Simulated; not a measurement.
# Run report: CH₃AlCl₂O, single-point calculation

CH₃AlCl₂O, computed with RKS wB97M-V/def2-TZVPP.

The geometry comes from this level: PBE0-D4/def2-TZVP.

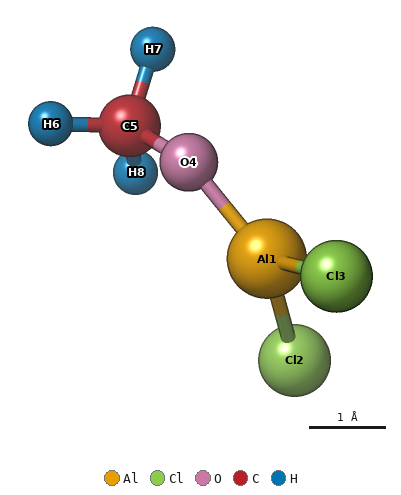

Figure 1. The structure as given in the input (ball-and-stick view, seen at a tilt; atoms are numbered from 1 in the order of the input). Sticks mark near contacts. Bond lengths as drawn: Al–Cl 2.07 to 2.08 Å, Al–O 1.66 Å, C–H 1.09 to 1.10 Å and C–O 1.40 Å.

Input
```yaml
crystal:
  periodic: [false, false, false]
  atoms:
    - {symbol: Al, position_ang: [-1.054641, 0.696930, -0.307433]}
    - {symbol: Cl, position_ang: [-1.498631, -0.238145, -2.112013]}
    - {symbol: Cl, position_ang: [-2.527410, 1.732919, 0.715409]}
    - {symbol: O, position_ang: [0.479399, 0.625673, 0.334140]}
    - {symbol: C, position_ang: [1.701292, 0.047473, -0.037106]}
    - {symbol: H, position_ang: [2.463791, 0.826061, -0.129634]}
    - {symbol: H, position_ang: [2.024606, -0.657495, 0.734049]}
    - {symbol: H, position_ang: [1.636101, -0.488282, -0.990410]}
basis:
  gaussian: {orbitals: def2-TZVPP}
hamiltonian: {xc: {name: wB97M-V}}
```

Command:
```bash
dft run in.yaml --threads 8 --pin off --events-out ev --progress --plain --max-ram 19148MiB
```

The program's output
```
Functional definition: wB97M-V
  name "wB97M-V"
  cite "Mardirossian & Head-Gordon, J. Chem. Phys. 144, 214110 (2016) doi:10.1063/1.4952647"
  cite "Becke, J. Chem. Phys. 107, 8554 (1997) doi:10.1063/1.475007"
  cite "Vydrov & Van Voorhis, J. Chem. Phys. 133, 244103 (2010) doi:10.1063/1.3521275"
  # Of w^i u^j: cxij and so on, Table III.
  parameter omega = 0.3/bohr
  parameter cx = 0.15
  parameter cx01 = 1.007
  parameter cx10 = 0.259
  parameter css00 = 0.443
  parameter css04 = -1.437
  parameter css10 = -4.535
  parameter css20 = -3.390
  parameter css43 = 4.278
  parameter cos00 = 1.000
  parameter cos10 = 1.358
  parameter cos20 = 2.924
  parameter cos21 = -8.812
  parameter cos60 = -1.390
  parameter cos61 = 9.142
  parameter b = 6.0
  parameter c = 0.01
  gx(w, u) = 1 - cx + cx01*u + cx10*w
  gss(w, u) = css00 + css04*u^4 + css10*w + css20*w^2 + css43*w^4*u^3
  gos(w, u) = cos00 + cos10*w + (cos20 + cos21*u)*w^2 + (cos60 + cos61*u)*w^6
  exchange = spin_sum(e_x_unif_sr(omega)*gx(b97_w, b97_u_x)) + cx*exact_x_sr(omega) + exact_x_lr(omega)
  correlation = spin_sum(e_c_pw_mod_same_spin*gss(b97_w, b97_u_same))
      + integral(e_c_pw_mod_opposite_spin*gos(b97_w_opposite, b97_u_opposite)) + vv10(b, c)
1400 factors; their error is unknown
274 factors; integrals over basis functions are off by at most 2.1e-5 eV
mean field evaluation 1: about -34775.4805 eV, gradient 4.9e1 eV
mean field evaluation 2: about -34774.5552 eV, gradient 5.7e1 eV
mean field evaluation 4: about -34779.8938 eV, gradient 2.0e0 eV
mean field evaluation 8: about -34779.9421 eV, gradient 4.7e-2 eV
mean field -34779.94213993 eV, -1278.1392989510 hartree, gradient 6.2e-5 eV, S^2 0.000000; 0 other end points of the search recorded, 0 dependent functions left out
reference -34779.94218997 eV, -1278.1393007900 hartree; 32, 32 occupied and 198, 198 virtual orbitals, 1400 factors
Total energy: -34779.94218997 eV, -1278.1393007900 hartree
```

Summary

| quantity | value |
| --- | --- |
| outcome | converged |
| total energy | −34779.9422 eV |
| SCF solution under orbital rotations | stable |
| hardware | 8 threads of Arm Neoverse V1, 23 GiB of memory available, shared host |
| wall time | 4.3 s (CPU time 31 s) |
| peak memory | 0.65 GiB |
